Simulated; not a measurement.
# KF: Seebeck coefficient, conductivity and power factor with holes

Carobbiite (KF) (space group Fm3̄m, No. 225), with a = 5.421 Å, at 300 K. The bands were computed in the unnamed code with PBE on 22 × 22 × 22 k-points. The curves assume rigid bands and one relaxation time τ for all carriers.

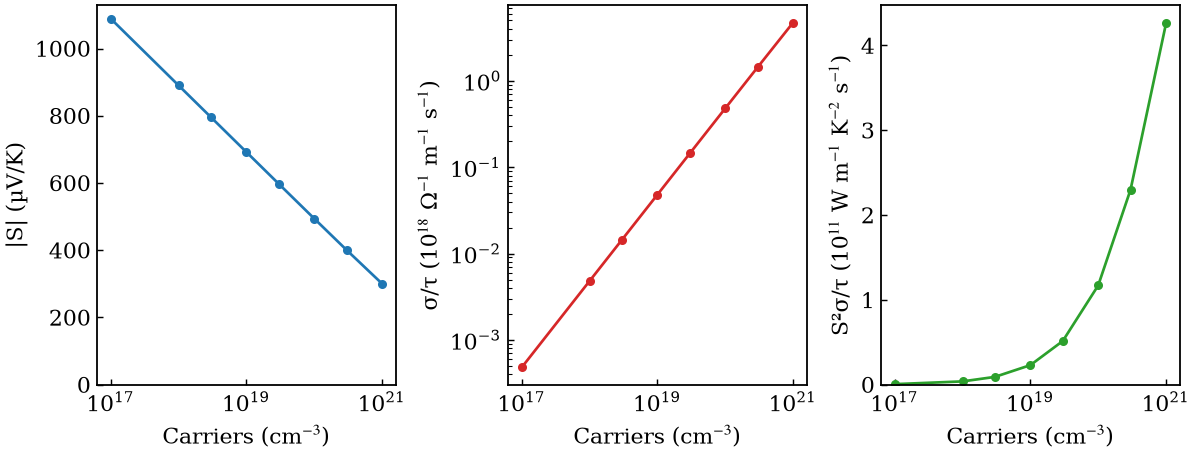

More holes conduct better but lower |S|; S²σ weighs the two. Here S²σ/τ still rises at 10²¹ cm⁻³, the heaviest doping shown, where |S| is 300 µV/K. To turn this into a power factor one needs τ, which these bands don't give: with τ = 10 fs it would be 43 µW cm⁻¹ K⁻². A crystal with so wide a gap can hardly be doped like this; the curves show what its bands alone would give.

Measured cost of this study's runs, whether or not they are used above (unnamed code, PBE, KF, 2 atoms, cutoff 420 eV), all on 2 threads of Intel Xeon 6975P-C (Granite Rapids), shared host:

| run | k-mesh | dense mesh | runs | wall time |
| --- | --- | --- | --- | --- |
| SCF | 6×6×6 | – | 1 | 0.3 s |
| cell relaxation | 8×8×8 | – | 2 | 1.6 to 2.4 s each |
| SCF, dense-mesh levels and bands, from a saved state | 8×8×8 | 22×22×22 | 1 | 2.3 s |
| SCF and states at listed k-points, from a saved state | 8×8×8 | – | 1 | 1.2 s |
